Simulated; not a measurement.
## AlN (P6_3mc): Cu_Al, q = +1

One charge state (+1) of a substitutional impurity in AlN (P6_3mc), run in a cell of 72 host atoms with 1 Al taken out and 1 Cu put in.

Method: plane-wave PAW DFT, r2SCAN; relaxation and single points of a defect supercell at fixed charge in a uniform background.

## 1. The starting structure

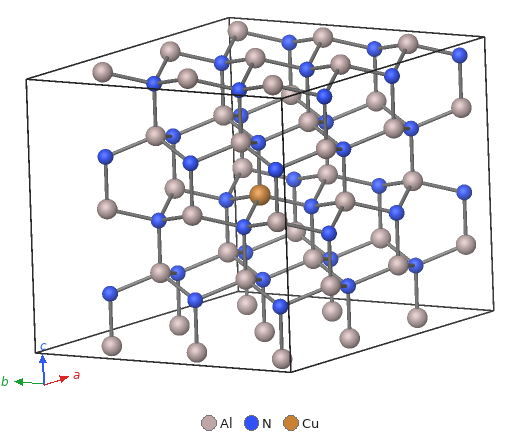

Start, viewed from a free direction; aluminium light grey, nitrogen blue, copper orange. Some periodic images of atoms are drawn too.

The cell holds 72 atoms: 35 Al, 36 N and 1 Cu. Its edges and angles: a = 9.320 Å, b = 9.320 Å, c = 9.956 Å, α = 90.0°, β = 90.0°, γ = 120.0°. It derives from AlN (space group P6_3mc). Nearest the centre at fractional (0.444, 0.556, 0.500): Cu34 at 0.00 Å, N11 at 1.89 Å, N43 at 1.89 Å, N35 at 1.89 Å, N40 at 1.90 Å, Al9 at 3.07 Å, Al13 at 3.07 Å, Al41 at 3.07 Å. The cell carries charge +1.

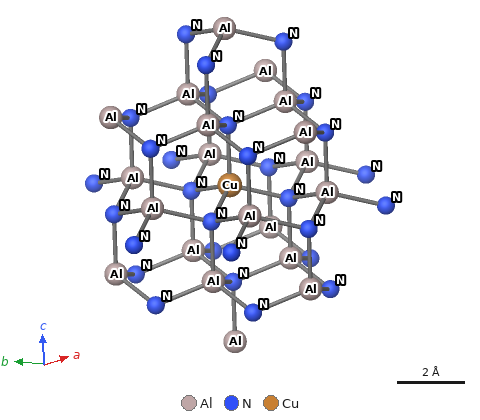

The atoms within 5 Å of the centre.

Coordinates:

```xyz
72
Lattice="9.3196 0.0000 0.0000 -4.6598 8.0710 0.0000 0.0000 0.0000 9.9565" Properties=species:S:1:pos:R:3 pbc="T T T"
Al    1.5533    0.8968    2.4852
Al    0.0000    1.7936    4.9743
N     1.5533    0.8968    4.3848
N     0.0000    1.7936    1.8957
Al    1.5533    0.8968    7.4634
Al    0.0000    1.7936    9.9525
N     1.5533    0.8968    9.3631
N     0.0000    1.7936    6.8739
Al    0.0000    3.5871    2.4852
Al   -1.5533    4.4839    4.9743
N     0.0000    3.5871    4.3848
N    -1.5533    4.4839    1.8957
Al    0.0000    3.5871    7.4634
Al   -1.5533    4.4839    9.9525
N     0.0000    3.5871    9.3631
N    -1.5533    4.4839    6.8739
Al   -1.5533    6.2774    2.4852
Al   -3.1065    7.1742    4.9743
N    -1.5533    6.2774    4.3848
N    -3.1065    7.1742    1.8957
Al   -1.5533    6.2774    7.4634
Al   -3.1065    7.1742    9.9525
N    -1.5533    6.2774    9.3631
N    -3.1065    7.1742    6.8739
Al    4.6598    0.8968    2.4852
Al    3.1065    1.7936    4.9743
N     4.6598    0.8968    4.3848
N     3.1065    1.7936    1.8957
Al    4.6598    0.8968    7.4634
Al    3.1065    1.7936    9.9525
N     4.6598    0.8968    9.3631
N     3.1065    1.7936    6.8739
Al    3.1065    3.5871    2.4852
Cu    1.5533    4.4839    4.9743
N     3.1065    3.5871    4.3848
N     1.5533    4.4839    1.8957
Al    3.1065    3.5871    7.4634
Al    1.5533    4.4839    9.9525
N     3.1065    3.5871    9.3631
N     1.5533    4.4839    6.8739
Al    1.5533    6.2774    2.4852
Al    0.0000    7.1742    4.9743
N     1.5533    6.2774    4.3848
N     0.0000    7.1742    1.8957
Al    1.5533    6.2774    7.4634
Al    0.0000    7.1742    9.9525
N     1.5533    6.2774    9.3631
N     0.0000    7.1742    6.8739
Al    7.7663    0.8968    2.4852
Al    6.2130    1.7936    4.9743
N     7.7663    0.8968    4.3848
N     6.2130    1.7936    1.8957
Al    7.7663    0.8968    7.4634
Al    6.2130    1.7936    9.9525
N     7.7663    0.8968    9.3631
N     6.2130    1.7936    6.8739
Al    6.2130    3.5871    2.4852
Al    4.6598    4.4839    4.9743
N     6.2130    3.5871    4.3848
N     4.6598    4.4839    1.8957
Al    6.2130    3.5871    7.4634
Al    4.6598    4.4839    9.9525
N     6.2130    3.5871    9.3631
N     4.6598    4.4839    6.8739
Al    4.6598    6.2774    2.4852
Al    3.1065    7.1742    4.9743
N     4.6598    6.2774    4.3848
N     3.1065    7.1742    1.8957
Al    4.6598    6.2774    7.4634
Al    3.1065    7.1742    9.9525
N     4.6598    6.2774    9.3631
N     3.1065    7.1742    6.8739
```

Screening for the image-charge correction: ε∞ = (4.49, 4.49, 4.72), ε0 = (8.15, 8.15, 9.65), computed on the host (DFPT, PBEsol, on the r2SCAN cell), and a cell off the functional's own equilibrium shifts the ionic part.

The cell's shortest repeat is 9.3 Å.

The total moment is held at 3 μB.

## 2. Geometry, r2SCAN

Random displacements of about 0.05 Å break the site symmetry at the start, so that the relaxation can reach a distorted minimum if there is one. Forces are taken at one point at (¼, ¼, ¼). The cell holds 1 electron fewer than the neutral one, with a uniform background that keeps it neutral on the whole. The moment is locked at 3 μB to get this spin state; other moments, where tried, are runs of their own.

Contents of qp1_M3.relax/input.yaml:

```yaml
crystal:
  lattice:
    - [9.31956554, 9.0e-08, 0.0]
    - [-4.65978284, 8.07098046, 0.0]
    - [0.0, 0.0, 9.95647772]
  atoms:
    - { symbol: Al, position: [0.22222222, 0.11111111, 0.24960167] }
    - { symbol: Al, position: [0.11111111, 0.22222222, 0.49960167] }
    - { symbol: "N", position: [0.22222222, 0.11111111, 0.44039833] }
    - { symbol: "N", position: [0.11111111, 0.22222222, 0.19039833] }
    - { symbol: Al, position: [0.22222222, 0.11111111, 0.74960167] }
    - { symbol: Al, position: [0.11111111, 0.22222222, 0.99960167] }
    - { symbol: "N", position: [0.22222222, 0.11111111, 0.94039833] }
    - { symbol: "N", position: [0.11111111, 0.22222222, 0.69039833] }
    - { symbol: Al, position: [0.22222222, 0.44444444, 0.24960167] }
    - { symbol: Al, position: [0.11111111, 0.55555556, 0.49960167] }
    - { symbol: "N", position: [0.22222222, 0.44444444, 0.44039833] }
    - { symbol: "N", position: [0.11111111, 0.55555556, 0.19039833] }
    - { symbol: Al, position: [0.22222222, 0.44444444, 0.74960167] }
    - { symbol: Al, position: [0.11111111, 0.55555556, 0.99960167] }
    - { symbol: "N", position: [0.22222222, 0.44444444, 0.94039833] }
    - { symbol: "N", position: [0.11111111, 0.55555556, 0.69039833] }
    - { symbol: Al, position: [0.22222222, 0.77777778, 0.24960167] }
    - { symbol: Al, position: [0.11111111, 0.88888889, 0.49960167] }
    - { symbol: "N", position: [0.22222222, 0.77777778, 0.44039833] }
    - { symbol: "N", position: [0.11111111, 0.88888889, 0.19039833] }
    - { symbol: Al, position: [0.22222222, 0.77777778, 0.74960167] }
    - { symbol: Al, position: [0.11111111, 0.88888889, 0.99960167] }
    - { symbol: "N", position: [0.22222222, 0.77777778, 0.94039833] }
    - { symbol: "N", position: [0.11111111, 0.88888889, 0.69039833] }
    - { symbol: Al, position: [0.55555556, 0.11111111, 0.24960167] }
    - { symbol: Al, position: [0.44444444, 0.22222222, 0.49960167] }
    - { symbol: "N", position: [0.55555556, 0.11111111, 0.44039833] }
    - { symbol: "N", position: [0.44444444, 0.22222222, 0.19039833] }
    - { symbol: Al, position: [0.55555556, 0.11111111, 0.74960167] }
    - { symbol: Al, position: [0.44444444, 0.22222222, 0.99960167] }
    - { symbol: "N", position: [0.55555556, 0.11111111, 0.94039833] }
    - { symbol: "N", position: [0.44444444, 0.22222222, 0.69039833] }
    - { symbol: Al, position: [0.55555556, 0.44444444, 0.24960167] }
    - { symbol: Cu, position: [0.44444444, 0.55555556, 0.49960167], spin: 3.0 }
    - { symbol: "N", position: [0.55555556, 0.44444444, 0.44039833] }
    - { symbol: "N", position: [0.44444444, 0.55555556, 0.19039833] }
    - { symbol: Al, position: [0.55555556, 0.44444444, 0.74960167] }
    - { symbol: Al, position: [0.44444444, 0.55555556, 0.99960167] }
    - { symbol: "N", position: [0.55555556, 0.44444444, 0.94039833] }
    - { symbol: "N", position: [0.44444444, 0.55555556, 0.69039833] }
    - { symbol: Al, position: [0.55555556, 0.77777778, 0.24960167] }
    - { symbol: Al, position: [0.44444444, 0.88888889, 0.49960167] }
    - { symbol: "N", position: [0.55555556, 0.77777778, 0.44039833] }
    - { symbol: "N", position: [0.44444444, 0.88888889, 0.19039833] }
    - { symbol: Al, position: [0.55555556, 0.77777778, 0.74960167] }
    - { symbol: Al, position: [0.44444444, 0.88888889, 0.99960167] }
    - { symbol: "N", position: [0.55555556, 0.77777778, 0.94039833] }
    - { symbol: "N", position: [0.44444444, 0.88888889, 0.69039833] }
    - { symbol: Al, position: [0.88888889, 0.11111111, 0.24960167] }
    - { symbol: Al, position: [0.77777778, 0.22222222, 0.49960167] }
    - { symbol: "N", position: [0.88888889, 0.11111111, 0.44039833] }
    - { symbol: "N", position: [0.77777778, 0.22222222, 0.19039833] }
    - { symbol: Al, position: [0.88888889, 0.11111111, 0.74960167] }
    - { symbol: Al, position: [0.77777778, 0.22222222, 0.99960167] }
    - { symbol: "N", position: [0.88888889, 0.11111111, 0.94039833] }
    - { symbol: "N", position: [0.77777778, 0.22222222, 0.69039833] }
    - { symbol: Al, position: [0.88888889, 0.44444444, 0.24960167] }
    - { symbol: Al, position: [0.77777778, 0.55555556, 0.49960167] }
    - { symbol: "N", position: [0.88888889, 0.44444444, 0.44039833] }
    - { symbol: "N", position: [0.77777778, 0.55555556, 0.19039833] }
    - { symbol: Al, position: [0.88888889, 0.44444444, 0.74960167] }
    - { symbol: Al, position: [0.77777778, 0.55555556, 0.99960167] }
    - { symbol: "N", position: [0.88888889, 0.44444444, 0.94039833] }
    - { symbol: "N", position: [0.77777778, 0.55555556, 0.69039833] }
    - { symbol: Al, position: [0.88888889, 0.77777778, 0.24960167] }
    - { symbol: Al, position: [0.77777778, 0.88888889, 0.49960167] }
    - { symbol: "N", position: [0.88888889, 0.77777778, 0.44039833] }
    - { symbol: "N", position: [0.77777778, 0.88888889, 0.19039833] }
    - { symbol: Al, position: [0.88888889, 0.77777778, 0.74960167] }
    - { symbol: Al, position: [0.77777778, 0.88888889, 0.99960167] }
    - { symbol: "N", position: [0.88888889, 0.77777778, 0.94039833] }
    - { symbol: "N", position: [0.77777778, 0.88888889, 0.69039833] }
  host:
    repeats: [3, 3, 2]
    atoms:
      - { symbol: Al, position: [0.66666667, 0.33333333, 0.49920333] }
      - { symbol: Al, position: [0.33333333, 0.66666667, 0.99920333] }
      - { symbol: "N", position: [0.66666667, 0.33333333, 0.88079667] }
      - { symbol: "N", position: [0.33333333, 0.66666667, 0.38079667] }
total_charge: 1
basis:
  ecutwfc: 500
  xc_grid: 2
hamiltonian:
  xc: r2scan
  pseudopotentials: { kind: paw, paw: { folder: soft_1 } }
kpoints:
  mp_grid: { grid: [1, 1, 1], shift: [0.25, 0.25, 0.25] }
magnetization:
  spin_polarized: true
  initial_magnetization: 3
  spin_locking: { lock_magnetization: hard }
scf:
  occupations: { method: fixed }
  max_iter: 60
output:
  forces: true
  charged_corrections:
    epsilon: [4.49, 4.49, 4.72]
    static_epsilon: [8.15, 8.15, 9.65]
    defect_position: [0.444444, 0.555556, 0.499602]
relax:
  f_tol: 0.02
  max_steps: 80
  random_displacement: { amplitude: 0.05, seed: 9283 }
checkpoint:
  write: "../qp1_M3.relax.run"
  compress: false
  write_wavefunctions: true
  write_every: 100000
```

Started as:

```sh
dft run input.yaml --threads 4 --pin off --max-ram 15073MiB --backend cpu --events-out ev --progress --plain --runs-dir out
```

Numbers of over 12 decimals in the logs are rounded to 6 here.

The program printed:

```text
[... repeated set-up lines and file paths are left out, and long positions are rounded to six places ...]
Warning: This run holds its total moment fixed (magnetization.spin_locking.lock_magnetization: hard) and mixes its density by anderson or broyden (scf.mixing.algorithm, typed or taken by auto). [...]
Engine: dft, x86_64-unknown-linux-gnu
Pseudopotentials: kind: paw
Pseudopotential: Al, paw, valence charge 3, recommended cutoff 500 eV (meta_gga), soft_1/Al.paw
Pseudopotential: N, paw, valence charge 5, recommended cutoff 500 eV (meta_gga), soft_1/N.paw
Pseudopotential: Cu, paw, valence charge 19, recommended cutoff 500 eV (meta_gga), soft_1/Cu.paw
Functional definition: r2SCAN
  parameter k0 = 0.174
  parameter k1 = 0.065
  parameter a1 = 4.9479
  exchange = r2scan_x(k0 = k0, k1 = k1, a1 = a1)
  correlation = r2scan_c
Crystal: 72 atoms, lattice volume = 748.907 Å³
Basis set: ecut = 500 eV, 18913 PW (Γ), exchange–correlation on 144×144×150 points (8 copies of the dense FFT grid, shifted against one another)
Bands: 225, of which v1, the nominal top of the filled ones, is band 152 counted from 1 (151 counted from 0)
Symmetry: 1 space group operations
k-points: 1
Non-local potential: Al, projectors of the file, l = 0: 2, l = 1: 2, l = 2: 1
Non-local potential: N, projectors of the file, l = 0: 2, l = 1: 2, l = 2: 1
Non-local potential: Cu, projectors of the file, l = 0: 3, l = 1: 2, l = 2: 3, l = 3: 1
PAW form: soft (Blöchl's): semilocal exchange-correlation on the pseudo side does not see the compensation charge
PAW frozen core: Al, regenerated for the run's functional (the file was generated under x = pbe(κ = 0.804, μ = 0.219515), c = pbe(β = 0.066725))
PAW frozen core: N, regenerated for the run's functional (the file was generated under x = pbe(κ = 0.804, μ = 0.219515), c = pbe(β = 0.066725))
PAW frozen core: Cu, regenerated for the run's functional (the file was generated under x = pbe(κ = 0.804, μ = 0.219515), c = pbe(β = 0.066725))
PAW one-centre angular grid: Al, 302 points (default); XC on 160 Gauss nodes
PAW one-centre angular grid: N, 302 points (default); XC on 160 Gauss nodes
PAW one-centre angular grid: Cu, 590 points (default); XC on 160 Gauss nodes
Initial density: superposition of atomic densities (chi_scale 0.1, normalization cell, long waves kept (reshape's long-wave potential 0.28 eV rms))
Starting moments: Σ|m| = 3 μB on 1 of 72 sites
Initial wavefunctions: pseudopotential atomic-orbital guess
Functional: x = r2scan, c = r2scan; τ floored in thin density (d = 2e-4 eV/Å³)
SCF iter   1: F=—  HF=-39551.163848 eV  |F-HF|=—  |Δ(HF+E_count)|=         —  Δρ=7.54e-2 (↑7.54e-2 ↓7.48e-2)  dr2=1.67e2  dr2_τ=4.88e0  dr2_m=7.34e0  M=3.000 μB ∫|m|=3.004 μB  β_m=1.20  ethr=3.10e-3  ⟨swp⟩=5.0  Hψ=1400  notcnv=0  defer=132
preconditioner: auto → Resta (q_TF=auto, 2.346 Å⁻¹)  ε∞=3.4  [insulator: Δε(μ)=0.526 eV  Ē_g=14.989 eV  n_scr=162 (ndim 8)  ℏωp=23.3 eV  f_vac=0.000  ε∞_Penn≈3.4]
spin=Collinear: Resta preconditioning applied to the charge; magnetization (m = ρ↑ − ρ↓) channel mixes plain (no charge-response kernel on spin).
SCF iter   2: F=—  HF=-39514.205498 eV  |F-HF|=—  |Δ(HF+E_count)|=    3.70e1  Δρ=3.58e-2 (↑3.58e-2 ↓3.57e-2)  dr2=4.61e1  dr2_τ=3.93e-1  dr2_m=2.89e-2  M=3.000 μB ∫|m|=3.124 μB  β_m=1.20  ethr=3.10e-3  ⟨swp⟩=3.0  Hψ=785  notcnv=0  defer=142  κ⁻¹=1.0e0(r=1)
SCF iter   3: F=—  HF=-39513.617379 eV  |F-HF|=—  |Δ(HF+E_count)|=   5.88e-1  Δρ=2.42e-2 (↑1.80e-2 ↓2.42e-2)  dr2=8.34e0  dr2_τ=6.97e-2  dr2_m=4.75e-1  M=3.000 μB ∫|m|=3.302 μB  β_m=1.20  ethr=3.10e-3  ⟨swp⟩=3.0  Hψ=642  notcnv=0  defer=137  κ⁻¹=1.3e-1(r=2)
SCF iter   4: F=—  HF=-39515.813604 eV  |F-HF|=—  |Δ(HF+E_count)|=    2.20e0  Δρ=2.02e-2 (↑1.44e-2 ↓2.02e-2)  dr2=3.61e0  dr2_τ=4.34e-2  dr2_m=7.12e-1  M=3.000 μB ∫|m|=3.151 μB  β_m=1.20  ethr=2.75e-3  ⟨swp⟩=2.0  Hψ=774  notcnv=0  defer=141  κ⁻¹=7.6e-2(r=3)
[...]
Magnetization: 3.0000 μB (153.0000 up, 150.0000 down)
Absolute magnetization: 3.1560 μB (∫|ρ↑−ρ↓|, with the PAW one-centre terms)
Spin contamination: 0.0114 ħ² per cell (⟨S²⟩ above its minimum at these occupations)
Per-site moments (μB) at R_I (Å): [(-2.7739881215948065e-5, 0.777812), (0.0020735, 0.773483), (0.00140695, 0.773461), [... 69 left out ...]
Free energy (F): -39518.491762 eV
Harris-Foulkes:  -39518.491762 eV  (|F-HF|=7.47e-9)
Internal energy: -39518.491762 eV  (E = F + TS)
E sigma→0 (E₀):  -39518.491762 eV
Fermi energy:    6.823875 (↑ 6.823875, ↓ 6.747795) eV
--- Per-component energies (eV) ---
  E_band       = -161.507914
  E_kinetic    = 5888.665326
  E_local      = -15181.238217  (includes V_loc(G=0)·N_el)
  E_nonlocal   = 2443.346567
  E_hartree    = 6191.176023
  E_xc         = -3481.468577
  E_vxc        = -4285.788954  (∫ρ·V_xc dr)
  E_paw        = -23119.714250  (= ΣΔE_a)
  E_vpaw       = -1638.819171  (= ΣTr[D̂ρ^β])
  E_aug_tail   = 0.000857  (compensation charges beyond the density's cutoff)
  E_vtau       = 229.976790  (kinetic-family band-sum trace: ∫τ·v_τ [+ j·A + Jᵃ·Aᵃ] dr)
  E_ewald      = -12255.790268
  E_core_change = -3.469223  (= ΣΔE_core)
  E_smearing   = -0.000000  (= −TS)
  E_closure    = 0.000000  (closes the sum)
  E_deformation_potential = 17.260200  (in the stress; not in F)
  Σ components = -39518.491762   (vs F -39518.491762, Δ=0.00e0)
--- Forces (eV/Å), atoms counted from 1 ---
  atom   1  Al    -0.00075302    -0.00074744    -0.00496937
  atom   2  Al     0.00176574    -0.00061157     0.00068921
  [... 6 atoms left out ...]
  atom   9  Al    -0.00016331     0.00078814    -0.00193450
  [... 1 atom left out ...]
  atom  11  N     -0.00675803    -0.00038029     0.00108255
  [... 1 atom left out ...]
  atom  13  Al     0.00246142    -0.00133371     0.00053942
  [... 20 atoms left out ...]
  atom  34  Cu     0.00449797    -0.00608444     0.00664523
  atom  35  N      0.00146572     0.00009752     0.00071267
  [... 1 atom left out ...]
  atom  37  Al    -0.00192902    -0.00065530     0.00242912
  [... 2 atoms left out ...]
  atom  40  N     -0.00111121    -0.00091842    -0.00954763
  atom  41  Al     0.00010333     0.00119887    -0.00177808
  [... 1 atom left out ...]
  atom  43  N     -0.00308720     0.00717193    -0.00099393
  [... 1 atom left out ...]
  atom  45  Al     0.00165090     0.00146086     0.00117822
  [... 27 atoms left out ...]
  max |Σ_I F_I| component: 1.35e-2 eV/Å
--- Charged-cell corrections in eV (Makov–Payne, q = +1.000 e, ε = [8.150, 8.150, 9.650]) ---
  F (periodic)     = -39518.491762  (uncorrected; the corrections below are reported, never added to it)
  E_corr1          = +0.262777  (monopole, q²α_M/2ε̄L, of the cell on which ε is isotropic)
  F Makov-Payne    = -39518.228985  (F + E_corr1; no measured alignment; for a localised charge, not one spread in a band: unchecked)
  no potential alignment in this run, which stands beside a crystal: run the host's input off dft write-host-input, and read the two finished runs by dft place-levels (neither reads a slab, a wire or a sheet, whose cell leaves a vacuum)
--- Band table (eV) ---
  k-point 0 ↑: bands = ["-111.0082", "-66.8321", "-66.8124", "-66.6818", [... 217 left out ...] "17.8930", "17.9056", "17.9266", "17.9766"]
  k-point 0 ↓: bands = ["-109.5039", "-65.3248", "-65.3208", "-65.2836", [... 217 left out ...] "17.9410", "17.9588", "17.9822", "18.1378"]
--- Relaxed structure (5 steps of the walk, 5 accepted, 0 SCFs on fresh bases) ---
  F+E_penalty+E_count = -39518.49176204 eV   max|allowed force component| = 9.355e-3 eV/Å
  atoms:
    - { symbol: Al, position: [0.222656, 0.110692, 0.249250] }
    - { symbol: Al, position: [0.110319, 0.218813, 0.500648] }
    [... 6 atoms left out ...]
    - { symbol: Al, position: [0.223627, 0.444844, 0.245666] }
    [... 1 atom left out ...]
    - { symbol: N, position: [0.217753, 0.442303, 0.438253] }
    [... 1 atom left out ...]
    - { symbol: Al, position: [0.218370, 0.442091, 0.749809] }
    [... 20 atoms left out ...]
    - { symbol: Cu, position: [0.445362, 0.555220, 0.498985] }
    - { symbol: N, position: [0.558933, 0.441567, 0.438051] }
    [... 1 atom left out ...]
    - { symbol: Al, position: [0.558258, 0.442092, 0.749946] }
    [... 2 atoms left out ...]
    - { symbol: N, position: [0.445086, 0.555131, 0.694798] }
    - { symbol: Al, position: [0.555676, 0.776849, 0.245651] }
    [... 1 atom left out ...]
    - { symbol: N, position: [0.558289, 0.782819, 0.438115] }
    [... 1 atom left out ...]
    - { symbol: Al, position: [0.558220, 0.781894, 0.749798] }
    [... 27 atoms left out ...]
[key lines of the parts left out:]
SCF converged after 2 iterations
```

It took 1.9 min on 4 threads of Intel Xeon Platinum 8375C at 2.90GHz (Ice Lake), shared host; peak memory 2.9 GiB; 7.2 min of CPU time.

Relaxation path:

| step | energy less that of the first step (eV) | largest force component (eV/Å) |
| --- | --- | --- |
| 1 | 0.0000 | 2.0658 |
| 2 | -1.5538 | 1.0583 |
| 3 | -2.2443 | 0.0701 |
| 4 | -2.2477 | 0.0263 |
| 5 | -2.2479 | 0.0094 |

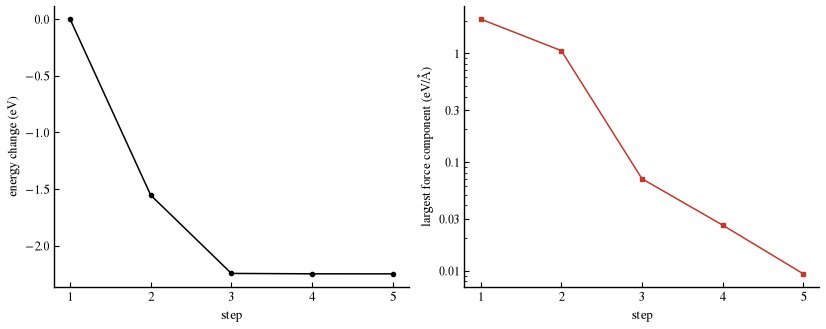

Energy and largest force along the relaxation.

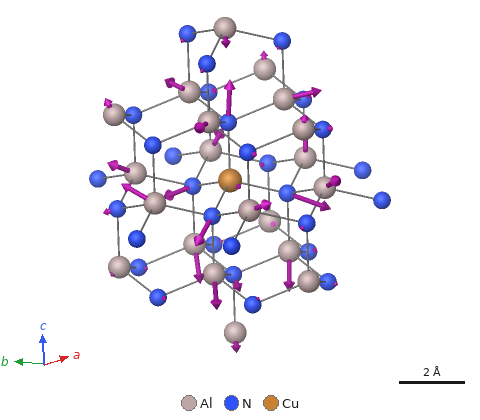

Displacements in the relaxation from the typed sites near the centre, exaggerated, the mean shift taken out; the longest in the cell stands for 0.05 Å.

The atoms that moved most (Å, from the sites as typed, ahead of the random displacement, the mean shift of all atoms taken out):

| atom | dx | dy | dz | length |
| --- | --- | --- | --- | --- |
| N35 | 0.039 | -0.022 | -0.021 | 0.050 |
| N43 | -0.004 | 0.042 | -0.021 | 0.047 |
| N40 | 0.002 | -0.002 | 0.046 | 0.046 |
| N11 | -0.037 | -0.016 | -0.019 | 0.045 |
| Al33 | -0.001 | 0.001 | -0.040 | 0.040 |
| Al41 | 0.000 | -0.007 | -0.037 | 0.038 |
| Al9 | 0.006 | 0.004 | -0.037 | 0.038 |
| Al26 | -0.009 | -0.031 | 0.018 | 0.037 |

The largest force component ends at 0.0094 eV/Å, within the tolerance of 0.02 eV/Å. The energy fell by 2.25 eV, counted from the randomly displaced start.

Neighbours of Cu34 at the end:

| atom | distance (Å) |
| --- | --- |
| N35 | 1.932 |
| N11 | 1.934 |
| N43 | 1.934 |
| N40 | 1.950 |
| N36 | 3.089 |
| Al41 | 3.092 |
| Al9 | 3.093 |
| Al33 | 3.093 |
| Al37 | 3.094 |
| Al45 | 3.096 |
| Al13 | 3.097 |
| Al58 | 3.124 |
| Al26 | 3.125 |
| Al66 | 3.127 |
| Al42 | 3.128 |
| Al2 | 3.129 |

(Part 1 of 2 ends here.)

[Logs are printed without paths, hosts, clocks, repeated set-up lines and the standing remarks that a program may print on its own settings, such as how far it seeks lower states.]

[Hosts, paths, dates, database ids (printed as entryN), source tags and the programs' standing remarks are cut or masked in the printed files.]

[A defect's name tells the site on which it was built; relaxed atoms can leave that site.]

[For some hosts the program warned that the k-mesh of the response run may be too coarse for force constants and the static dielectric constant; such warnings are not shown here.]
